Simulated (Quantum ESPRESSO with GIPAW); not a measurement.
# How far the functional moves the shieldings of NaOH

NaOH in the trigonal space group R3m. Shieldings were computed by the GIPAW method with LDA, PBEsol and Wu-Cohen in Quantum ESPRESSO, after the atoms had been relaxed in the given cell. Atoms, cutoff and mesh are the same in all of them. The shieldings leave out the macroscopic shape term, which is the same for all sites.

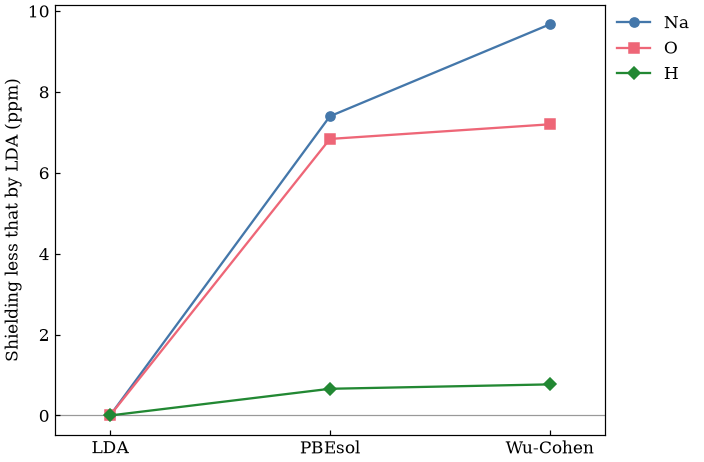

| site | neighbours | LDA (ppm) | PBEsol (ppm) | Wu-Cohen (ppm) |
| --- | --- | --- | --- | --- |
| Na | six O at 2.38 to 2.74 Å | 513.4 | 520.8 | 523.1 |
| O | the oxygen of a hydroxyl group | 251.7 | 258.5 | 258.9 |
| H | one O at 0.98 Å | 24.33 | 24.99 | 25.10 |

Na answers most to the functional: its shielding spans 9.7 ppm, that of H only 0.77 ppm. A reference compound computed with the same functional takes up part of such changes, so shifts agree better than shieldings. NMR of NaOH has been measured on another structure (Cmcm).

Wall times in the study that this comes from, which may hold more runs than are used here (NaHO, 3 atoms, k-mesh 7×7×7, cutoff 75 Ry), all on 4 MPI ranks of Arm Neoverse V1, shared host:

| program | run | level | wall time |
| --- | --- | --- | --- |
| Quantum ESPRESSO | SCF | PBEsol | 16 s |
| Quantum ESPRESSO's gipaw.x | NMR shieldings | PBEsol | 1.9 min |
| Quantum ESPRESSO | SCF | LDA | 12 s |
| Quantum ESPRESSO's gipaw.x | NMR shieldings | LDA | 1.9 min |
| Quantum ESPRESSO | SCF | Wu-Cohen | 16 s |
| Quantum ESPRESSO's gipaw.x | NMR shieldings | Wu-Cohen | 1.9 min |

Each time is that of one step. Some steps read the files of earlier runs, which need not all be listed here.

[This study's Quantum ESPRESSO runs used a patched development version (8.0dev).]
